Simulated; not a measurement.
**The vacancy V_C (site 1) in SiC (P6_3mc) at charge −2**

How does the lattice of SiC (P6_3mc) respond to V_C (site 1) at charge −2, and which states lie at the filling edge? The model is a cell of 108 host atoms with 1 C taken out.

Method: plane-wave PAW DFT, r2SCAN; relaxation and single points of a defect supercell at fixed charge in a uniform background.

### Step 1. Set-up

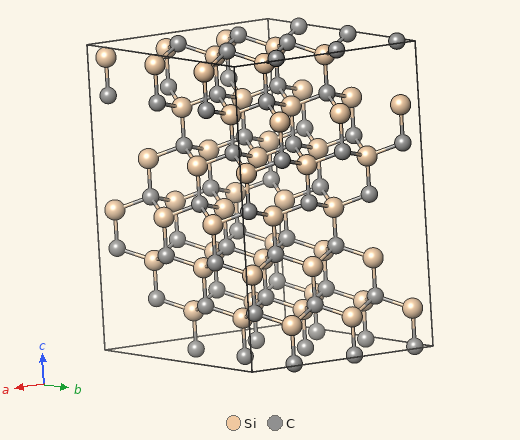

The cell as given, from a free direction (silicon light orange, carbon grey). Bonds to atoms that aren't drawn are left out. Some periodic images of atoms are drawn too.

The cell holds 107 atoms: 54 Si and 53 C. Its edges and angles: a = 9.236 Å, b = 9.236 Å, c = 15.108 Å, α = 90.0°, β = 90.0°, γ = 120.0°. It derives from SiC (space group P6_3mc). Nearest the centre at fractional (0.556, 0.444, 0.542): Si88 at 1.89 Å, Si53 at 1.89 Å, Si100 at 1.89 Å, Si51 at 1.89 Å, C47 at 3.08 Å, C94 at 3.08 Å, C106 at 3.08 Å, C11 at 3.08 Å. The cell carries charge −2.

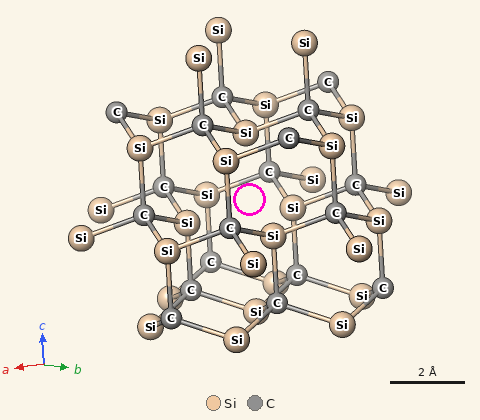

The atoms within 5 Å of the centre. A ring marks the centre wherever it is empty.

Known beforehand: the electronic dielectric constant, (7.09, 7.09, 7.35), and the static one, (10.43, 10.43, 10.95), computed on the host (DFPT, PBEsol, on the r2SCAN cell), and a cell off the functional's own equilibrium shifts the ionic part.

The cell's shortest repeat is 9.2 Å.

### Step 2. Geometry, r2SCAN

Each atom starts 0.05 Å or so off its site in a random direction: a symmetric start keeps its symmetry, and would miss off-centre moves and Jahn–Teller distortions. Forces are taken at one point at (¼, ¼, ¼). The cell holds 2 electrons more than the neutral one, with a uniform background that keeps it neutral on the whole.

Contents of qm2.relax/input.yaml:

```yaml
crystal:
  lattice:
    - [3.07866498, 0.0, 0.0]
    - [-1.53933249, 2.66620208, 0.0]
    - [0.0, 0.0, 15.1078644]
  atoms:
    - { symbol: Si, position: [0.33333333, 0.66666667, 0.8329854] }
    - { symbol: Si, position: [0.66666667, 0.33333333, 0.3329854] }
    - { symbol: Si, position: [0.66666667, 0.33333333, 0.66650102] }
    - { symbol: Si, position: [0.33333333, 0.66666667, 0.16650102] }
    - { symbol: Si, position: [0.0, 0.0, 0.49972248] }
    - { symbol: Si, position: [0.0, 0.0, 0.99972248] }
    - { symbol: C, position: [0.0, 0.0, 0.87436694] }
    - { symbol: C, position: [0.0, 0.0, 0.37436694] }
    - { symbol: C, position: [0.33333333, 0.66666667, 0.70799668] }
    - { symbol: C, position: [0.66666667, 0.33333333, 0.20799668] }
    - { symbol: C, position: [0.66666667, 0.33333333, 0.54152848] }
    - { symbol: C, position: [0.33333333, 0.66666667, 0.04152848] }
  supercell: [3, 3, 1]
  defects: [{ vacancy: 58 }]
total_charge: -2
basis:
  ecutwfc: 500
  xc_grid: 2
hamiltonian:
  xc: r2scan
  pseudopotentials: { kind: paw, paw: { folder: soft_1 } }
kpoints:
  mp_grid: { grid: [1, 1, 1], shift: [0.25, 0.25, 0.25] }
scf:
  occupations: { method: fixed }
  max_iter: 60
output:
  forces: true
  charged_corrections:
    epsilon: [7.09, 7.09, 7.35]
    static_epsilon: [10.43, 10.43, 10.95]
relax:
  f_tol: 0.02
  max_steps: 80
  random_displacement: { amplitude: 0.05, seed: 7300 }
checkpoint:
  write: "../qm2.relax.run"
  compress: false
  write_wavefunctions: true
  write_every: 100000
```

Started as:

```bash
$ dft run input.yaml --threads 4 --pin off --max-ram 15073MiB --backend cpu --events-out ev --progress --plain --runs-dir out
```

Numbers of over 12 decimals in the logs are rounded to 6 here.

Log:

```text
[... repeated set-up lines and file paths are left out, and long positions are rounded to six places ...]
Engine: dft, aarch64-unknown-linux-gnu
Pseudopotentials: kind: paw
Pseudopotential: Si, paw, valence charge 4, recommended cutoff 500 eV (meta_gga), soft_1/Si.paw
Pseudopotential: C, paw, valence charge 4, recommended cutoff 500 eV (meta_gga), soft_1/C.paw
Functional definition: r2SCAN
  parameter k0 = 0.174
  parameter k1 = 0.065
  parameter a1 = 4.9479
  exchange = r2scan_x(k0 = k0, k1 = k1, a1 = a1)
  correlation = r2scan_c
Crystal: 107 atoms, lattice volume = 1116.095 Å³
Basis set: ecut = 500 eV, 28399 PW (Γ), exchange–correlation on 144×144×240 points (8 copies of the dense FFT grid, shifted against one another)
Bands: 322, of which v1, the nominal top of the filled ones, is band 215 counted from 1 (214 counted from 0)
Symmetry: 1 space group operations
k-points: 1
Non-local potential: Si, projectors of the file, l = 0: 2, l = 1: 2, l = 2: 1
Non-local potential: C, projectors of the file, l = 0: 2, l = 1: 2, l = 2: 1
PAW form: soft (Blöchl's): semilocal exchange-correlation on the pseudo side does not see the compensation charge
PAW frozen core: Si, regenerated for the run's functional (the file was generated under x = pbe(κ = 0.804, μ = 0.219515), c = pbe(β = 0.066725))
PAW frozen core: C, regenerated for the run's functional (the file was generated under x = pbe(κ = 0.804, μ = 0.219515), c = pbe(β = 0.066725))
PAW one-centre angular grid: Si, 302 points (default); XC on 160 Gauss nodes
PAW one-centre angular grid: C, 302 points (default); XC on 219 of its mesh's 2255 points in the sphere
Initial density: superposition of atomic densities (chi_scale 0.1, normalization cell, long waves kept (reshape's long-wave potential 0.15 eV rms))
Initial wavefunctions: pseudopotential atomic-orbital guess
Functional: x = r2scan, c = r2scan; τ floored in thin density (d = 2e-4 eV/Å³)
SCF iter   1: F=—  HF=-47906.040333 eV  |F-HF|=—  |Δ(HF+E_count)|=         —  Δρ=1.29e-1  dr2=2.30e2  dr2_τ=2.68e1  ethr=3.10e-3  ⟨swp⟩=5.0  Hψ=1105  notcnv=0  defer=104
preconditioner: auto → Resta (q_TF=auto, 2.327 Å⁻¹)  ε∞=3.9  [insulator: Δε(μ)=0.169 eV  Ē_g=13.567 eV  n_scr=244 (ndim 8)  ℏωp=23.0 eV  f_vac=0.000  ε∞_Penn≈3.9]
SCF iter   2: F=—  HF=-47850.159785 eV  |F-HF|=—  |Δ(HF+E_count)|=    5.59e1  Δρ=4.77e-2  dr2=2.40e1  dr2_τ=2.60e0  ethr=3.10e-3  ⟨swp⟩=4.0  Hψ=754  notcnv=0  defer=101
SCF iter   3: F=—  HF=-47851.904223 eV  |F-HF|=—  |Δ(HF+E_count)|=    1.74e0  Δρ=2.00e-2  dr2=6.23e0  dr2_τ=1.02e-1  ethr=3.10e-3  ⟨swp⟩=3.0  Hψ=428  notcnv=0  defer=104
SCF iter   4: F=—  HF=-47852.607769 eV  |F-HF|=—  |Δ(HF+E_count)|=   7.04e-1  Δρ=1.07e-2  dr2=1.12e1  dr2_τ=5.82e-2  ethr=1.45e-3  ⟨swp⟩=3.0  Hψ=343  notcnv=0  defer=104
SCF iter   5: F=—  HF=-47852.372804 eV  |F-HF|=—  |Δ(HF+E_count)|=   2.35e-1  Δρ=7.23e-3  dr2=2.21e0  dr2_τ=1.39e-2  ethr=1.45e-3  ⟨swp⟩=3.0  Hψ=339  notcnv=0  defer=104
SCF iter   6: F=—  HF=-47852.172969 eV  |F-HF|=—  |Δ(HF+E_count)|=   2.00e-1  Δρ=4.69e-3  dr2=9.35e-1  dr2_τ=1.97e-3  ethr=5.13e-4  ⟨swp⟩=2.0  Hψ=224  notcnv=0  defer=104
SCF iter   7: F=—  HF=-47852.070842 eV  |F-HF|=—  |Δ(HF+E_count)|=   1.02e-1  Δρ=2.05e-3  dr2=2.31e-1  dr2_τ=1.70e-3  ethr=2.18e-4  ⟨swp⟩=3.0  Hψ=267  notcnv=0  defer=105
SCF iter   8: F=—  HF=-47852.064456 eV  |F-HF|=—  |Δ(HF+E_count)|=   6.39e-3  Δρ=6.26e-4  dr2=7.87e-3  dr2_τ=1.53e-4  ethr=5.36e-5  ⟨swp⟩=2.0  Hψ=332  notcnv=0  defer=105
SCF iter   9: F=—  HF=-47852.064367 eV  |F-HF|=—  |Δ(HF+E_count)|=   8.87e-5  Δρ=2.53e-4  dr2=1.67e-3  dr2_τ=3.63e-5  ethr=1.83e-6  ⟨swp⟩=2.0  Hψ=351  notcnv=0  defer=105
SCF iter  10: F=—  HF=-47852.064352 eV  |F-HF|=—  |Δ(HF+E_count)|=   1.54e-5  Δρ=7.88e-5  dr2=2.07e-4  dr2_τ=4.09e-6  ethr=3.88e-7  ⟨swp⟩=3.0  Hψ=403  notcnv=0  defer=105
SCF iter  11: F=—  HF=-47852.064369 eV  |F-HF|=—  |Δ(HF+E_count)|=   1.74e-5  Δρ=4.18e-5  dr2=5.07e-5  dr2_τ=5.93e-7  ethr=4.81e-8  ⟨swp⟩=3.0  Hψ=421  notcnv=0  defer=105
SCF iter  12: F=-47852.064361 eV  HF=-47852.064368 eV  |F-HF|=6.60e-6  |Δ(HF+E_count)|=   1.27e-6  Δρ=1.24e-5  dr2=8.25e-6  dr2_τ=7.19e-8  ethr=2.33e-9  ⟨swp⟩=3.0  Hψ=930  notcnv=0
SCF 1 converged in 12 iterations: F = -47852.064361 eV  dr2 = 8.25e-6
  greatest PAW one-centre occupation: 0.673 electrons in one spin orbital (limit 2), on the C atom at site 69 (counted from 0), in its partial waves of l = 0
relax step   1: F+E_penalty+E_count = -47852.06436136 eV  Δ(F+E_penalty+E_count) = +0.000e0 eV  max|allowed force component| = 2.116e0 eV/Å  Δτ_max = 0.0000 Å  (12 SCF iters, dr2 threshold 1.00e-5 eV, accepted)
[... the SCF cycles and remarks between the steps are left out from here to the last step ...]
relax step   2: F+E_penalty+E_count = -47855.36481016 eV  Δ(F+E_penalty+E_count) = -3.300e0 eV  max|allowed force component| = 1.607e0 eV/Å  Δτ_max = 0.1848 Å  (6 SCF iters, dr2 threshold 1.00e-4 eV, accepted)
relax step   3: F+E_penalty+E_count = -47856.54543624 eV  Δ(F+E_penalty+E_count) = -1.181e0 eV  max|allowed force component| = 6.805e-1 eV/Å  Δτ_max = 0.1975 Å  (6 SCF iters, dr2 threshold 1.00e-4 eV, accepted)
relax step   4: F+E_penalty+E_count = -47856.68783869 eV  Δ(F+E_penalty+E_count) = -1.424e-1 eV  max|allowed force component| = 4.937e-1 eV/Å  Δτ_max = 0.0381 Å  (5 SCF iters, dr2 threshold 8.30e-5 eV, accepted)
relax step   5: F+E_penalty+E_count = -47856.77119307 eV  Δ(F+E_penalty+E_count) = -8.335e-2 eV  max|allowed force component| = 5.644e-1 eV/Å  Δτ_max = 0.0736 Å  (5 SCF iters, dr2 threshold 4.37e-5 eV, accepted)
relax step   6: F+E_penalty+E_count = -47856.91744369 eV  Δ(F+E_penalty+E_count) = -1.463e-1 eV  max|allowed force component| = 4.293e-1 eV/Å  Δτ_max = 0.1952 Å  (6 SCF iters, dr2 threshold 1.00e-4 eV, accepted)
relax step   7: F+E_penalty+E_count = -47856.97625655 eV  Δ(F+E_penalty+E_count) = -5.881e-2 eV  max|allowed force component| = 3.723e-1 eV/Å  Δτ_max = 0.0379 Å  (4 SCF iters, dr2 threshold 1.00e-4 eV, accepted)
relax step   8: F+E_penalty+E_count = -47857.00171334 eV  Δ(F+E_penalty+E_count) = -2.546e-2 eV  max|allowed force component| = 9.653e-2 eV/Å  Δτ_max = 0.0451 Å  (4 SCF iters, dr2 threshold 8.02e-5 eV, accepted)
relax step   9: F+E_penalty+E_count = -47857.00356270 eV  Δ(F+E_penalty+E_count) = -1.849e-3 eV  max|allowed force component| = 5.574e-2 eV/Å  Δτ_max = 0.0127 Å  (5 SCF iters, dr2 threshold 6.26e-7 eV, accepted)
SCF iter   1: F=—  HF=-47857.005313 eV  |F-HF|=—  |Δ(HF+E_count)|=         —  Δρ=3.16e-4  dr2=1.37e-3  dr2_τ=1.33e-3  ethr=2.98e-6  ⟨swp⟩=5.0  Hψ=610  notcnv=0  defer=105
SCF iter   2: F=—  HF=-47857.005176 eV  |F-HF|=—  |Δ(HF+E_count)|=   1.36e-4  Δρ=1.74e-4  dr2=3.49e-4  dr2_τ=2.39e-6  ethr=3.19e-7  ⟨swp⟩=2.0  Hψ=443  notcnv=0  defer=105
SCF iter   3: F=—  HF=-47857.005109 eV  |F-HF|=—  |Δ(HF+E_count)|=   6.70e-5  Δρ=2.79e-5  dr2=6.24e-6  dr2_τ=1.11e-6  ethr=8.12e-8  ⟨swp⟩=2.0  Hψ=404  notcnv=0  defer=105
SCF iter   4: F=—  HF=-47857.004652 eV  |F-HF|=—  |Δ(HF+E_count)|=   4.57e-4  Δρ=9.83e-6  dr2=6.70e-7  dr2_τ=4.71e-8  ethr=1.45e-9  ⟨swp⟩=2.0  Hψ=429  notcnv=0  defer=101
SCF iter   5: F=-47857.004653 eV  HF=-47857.004653 eV  |F-HF|=4.07e-8  |Δ(HF+E_count)|=   3.86e-7  Δρ=2.44e-6  dr2=8.80e-8  dr2_τ=8.80e-9  ethr=2.33e-11  ⟨swp⟩=5.0  Hψ=1075  notcnv=0
SCF 10 converged in 5 iterations: F = -47857.004653 eV  dr2 = 8.80e-8
relax step  10: F+E_penalty+E_count = -47857.00465265 eV  Δ(F+E_penalty+E_count) = -1.090e-3 eV  max|allowed force component| = 8.685e-3 eV/Å  Δτ_max = 0.0064 Å  (5 SCF iters, accepted)
NSCF: frozen V_eff on 1 k-points
the band table was solved once a step of the walk had ended and its energy, with any forces and stress, was formed, with the checks that follow a solve (1735 applications of the Hamiltonian). They found nothing against the state; [...]
iter 1 solved again at ethr=2.05e-11 eV; its pass at ethr=3.10e-3 eV (dr2=8.79e-8 eV) is discarded
SCF iter   1: F=—  HF=-47857.004653 eV  |F-HF|=—  |Δ(HF+E_count)|=         —  Δρ=2.44e-6  dr2=8.80e-8  dr2_τ=8.80e-9  ethr=2.05e-11  ⟨swp⟩=1.0  Hψ=896  notcnv=0
SCF iter   2: F=-47857.004653 eV  HF=-47857.004653 eV  |F-HF|=6.02e-9  |Δ(HF+E_count)|=   5.39e-9  Δρ=1.09e-6  dr2=1.06e-8  dr2_τ=9.27e-10  ethr=2.05e-11  ⟨swp⟩=4.0  Hψ=863  notcnv=0
SCF 11 converged in 2 iterations: F = -47857.004653 eV  dr2 = 1.06e-8
NSCF: frozen V_eff on 1 k-points
the band table was solved once a step of the walk had ended and its energy, with any forces and stress, was formed, with the checks that follow a solve (1044 applications of the Hamiltonian). They found nothing against the state; [...]
SCF converged after 2 iterations
Free energy (F): -47857.004653 eV
Harris-Foulkes:  -47857.004653 eV  (|F-HF|=6.02e-9)
Internal energy: -47857.004653 eV  (E = F + TS)
E sigma→0 (E₀):  -47857.004653 eV
Fermi energy:    10.789183 eV
--- Per-component energies (eV) ---
  E_band       = 1350.946884
  E_kinetic    = 7141.984599
  E_local      = -5124.976369  (includes V_loc(G=0)·N_el)
  E_nonlocal   = 2363.240755
  E_hartree    = 1747.885949
  E_xc         = -5447.712108
  E_vxc        = -6322.016541  (∫ρ·V_xc dr)
  E_paw        = -33373.279687  (= ΣΔE_a)
  E_vpaw       = -497.291586  (= ΣTr[D̂ρ^β])
  E_aug_tail   = 0.000807  (compensation charges beyond the density's cutoff)
  E_vtau       = 294.233307  (kinetic-family band-sum trace: ∫τ·v_τ [+ j·A + Jᵃ·Aᵃ] dr)
  E_ewald      = -15158.708196
  E_core_change = -5.440403  (= ΣΔE_core)
  E_smearing   = -0.000000  (= −TS)
  E_closure    = 0.000000  (closes the sum)
  E_deformation_potential = -35.943400  (in the stress; not in F)
  Σ components = -47857.004653   (vs F -47857.004653, Δ=0.00e0)
--- Forces (eV/Å), atoms counted from 1 ---
  atom   1  Si     0.00065645     0.00012964    -0.00003203
  atom   2  Si     0.00123791     0.00033709    -0.00129841
  [... 8 atoms left out ...]
  atom  11  C      0.00035144     0.00287660    -0.00023720
  [... 11 atoms left out ...]
  atom  23  C     -0.00229735     0.00044375    -0.00101688
  [... 23 atoms left out ...]
  atom  47  C     -0.00131114    -0.00339729     0.00122484
  [... 3 atoms left out ...]
  atom  51  Si    -0.00050195    -0.00246262    -0.00489160
  [... 1 atom left out ...]
  atom  53  Si     0.00703947     0.00173936     0.00184802
  [... 16 atoms left out ...]
  atom  70  C      0.00092365     0.00157292    -0.00228882
  [... 17 atoms left out ...]
  atom  88  Si    -0.00286965     0.00262921     0.00241281
  [... 5 atoms left out ...]
  atom  94  C     -0.00356811    -0.00141180    -0.00321411
  [... 5 atoms left out ...]
  atom 100  Si     0.00303415    -0.00866963    -0.00166926
  [... 5 atoms left out ...]
  atom 106  C     -0.00268468     0.00076757     0.00133617
  [... 1 atom left out ...]
  max |Σ_I F_I| component: 5.14e-2 eV/Å
--- Charged-cell corrections in eV (Makov–Payne, q = -2.000 e, ε = [10.430, 10.430, 10.950]) ---
  F (periodic)     = -47857.004653  (uncorrected; the corrections below are reported, never added to it)
  E_corr1          = +0.666091  (monopole, q²α_M/2ε̄L, of the cell on which ε is isotropic)
  F Makov-Payne    = -47856.338562  (F + E_corr1; no measured alignment; for a localised charge, not one spread in a band: unchecked)
  no potential alignment in this run, which stands beside a crystal: run the host's input off dft write-host-input, and read the two finished runs by dft place-levels (neither reads a slab, a wire or a sheet, whose cell leaves a vacuum)
--- Band table (eV) ---
  k-point 0: bands = ["-6.6141", "-6.1922", "-6.1286", "-6.1134", [... 314 left out ...] "17.9830", "18.0186", "18.0418", "18.0630"]
--- Relaxed structure (10 steps of the walk, 10 accepted, 0 SCFs on fresh bases) ---
  F+E_penalty+E_count = -47857.00465265 eV   max|allowed force component| = 8.685e-3 eV/Å
  atoms:
    - { symbol: Si, position: [0.112490, 0.219941, 0.832163] }
    - { symbol: Si, position: [0.219308, 0.111635, 0.332654] }
    [... 8 atoms left out ...]
    - { symbol: C, position: [0.216274, 0.105212, 0.541597] }
    [... 11 atoms left out ...]
    - { symbol: C, position: [0.225384, 0.441395, 0.540115] }
    [... 23 atoms left out ...]
    - { symbol: C, position: [0.551322, 0.114557, 0.543203] }
    [... 3 atoms left out ...]
    - { symbol: Si, position: [0.565893, 0.432982, 0.663547] }
    [... 1 atom left out ...]
    - { symbol: Si, position: [0.341582, 0.325693, 0.496197] }
    [... 16 atoms left out ...]
    - { symbol: C, position: [0.557790, 0.773874, 0.540140] }
    [... 17 atoms left out ...]
    - { symbol: Si, position: [0.627314, 0.371794, 0.514904] }
    [... 5 atoms left out ...]
    - { symbol: C, position: [0.884839, 0.448006, 0.543188] }
    [... 5 atoms left out ...]
    - { symbol: Si, position: [0.673575, 0.657787, 0.496080] }
    [... 5 atoms left out ...]
    - { symbol: C, position: [0.894005, 0.782937, 0.541555] }
    [... 1 atom left out ...]
```

The job ended after 3.8 min (4 threads of Arm Neoverse V2, shared host; peak memory 2.9 GiB; 15 min of CPU time).

The steps of the relaxation:

```
step  energy less that of the first step (eV)  largest force component (eV/Å)
   1                                   0.0000                          2.1156
   2                                  -3.3004                          1.6074
   3                                  -4.4811                          0.6805
   4                                  -4.6235                          0.4937
   5                                  -4.7068                          0.5644
   6                                  -4.8531                          0.4293
   7                                  -4.9119                          0.3723
   8                                  -4.9374                          0.0965
   9                                  -4.9392                          0.0557
  10                                  -4.9403                          0.0087
```

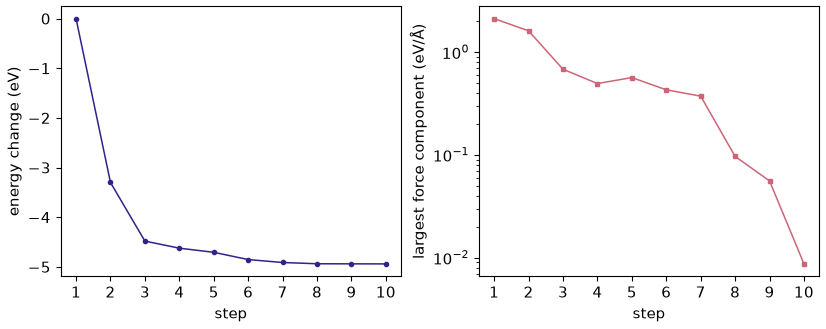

Energy and largest force along the relaxation.

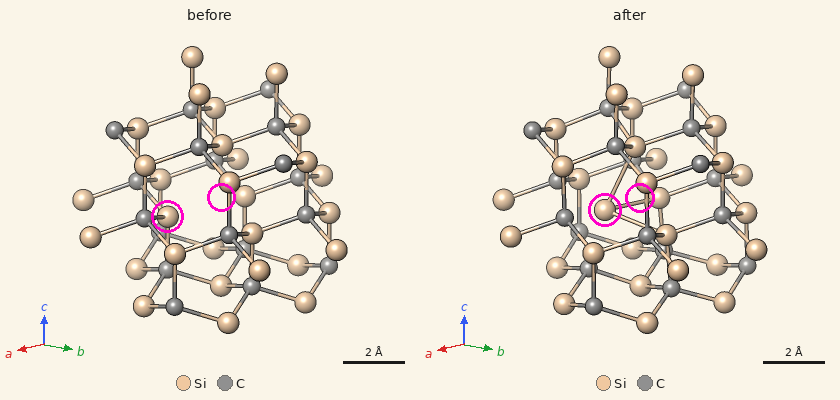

Before and after: the atoms that start within 5 Å of the centre. Si88, which moves most, is ringed if it is among them. A ring with no atom in it marks the empty centre.

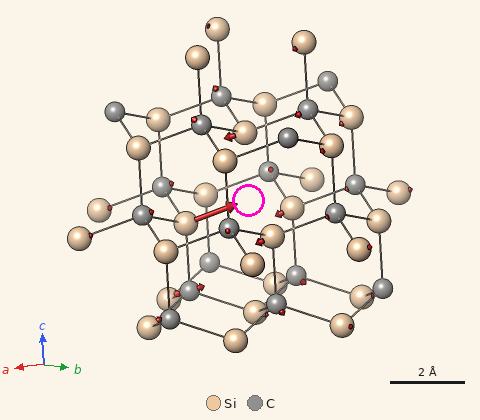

Displacements in the relaxation from the typed sites near the centre, exaggerated, the mean shift taken out; the longest in the cell stands for 0.66 Å. A ring marks the centre wherever it is empty.

The atoms that moved most (Å, from the sites as typed, ahead of the random displacement, the mean shift of all atoms taken out):

```
 atom      dx      dy      dz  length
 Si88  -0.541   0.312   0.227   0.664
 Si51   0.149  -0.087  -0.047   0.179
 Si53   0.112  -0.057  -0.056   0.137
Si100   0.105  -0.067  -0.057   0.137
  C91  -0.093   0.055   0.035   0.114
  C57   0.078  -0.047  -0.047   0.102
 Si38  -0.046   0.064   0.052   0.094
 Si85  -0.077   0.009   0.052   0.094
```

The largest force component ends at 0.0087 eV/Å, within the tolerance of 0.02 eV/Å. The energy fell by 4.94 eV, counted from the randomly displaced start.

The atoms nearest to the centre after the run:

```
 atom  distance (Å)
 Si88         1.223
Si100         1.842
 Si53         1.847
 Si51         1.852
  C57         2.990
  C91         2.997
  C94         3.025
  C47         3.028
  C70         3.032
  C23         3.036
```

Among the atoms that came to bonding distance: Si51–Si88 2.45 Å (from 3.08); Si53–Si88 2.47 Å (from 3.08); Si100–Si88 2.47 Å (from 3.08).

(Continued in part 2 of 2.)

[Logs are printed without paths, hosts, clocks, repeated set-up lines and the standing remarks that a program may print on its own settings, such as how far it seeks lower states.]

[Hosts, paths, dates, database ids (printed as entryN), source tags and the programs' standing remarks are cut or masked in the printed files.]

[A defect's name tells the site on which it was built; relaxed atoms can leave that site.]

[For some hosts the program warned that the k-mesh of the response run may be too coarse for force constants and the static dielectric constant; such warnings are not shown here.]
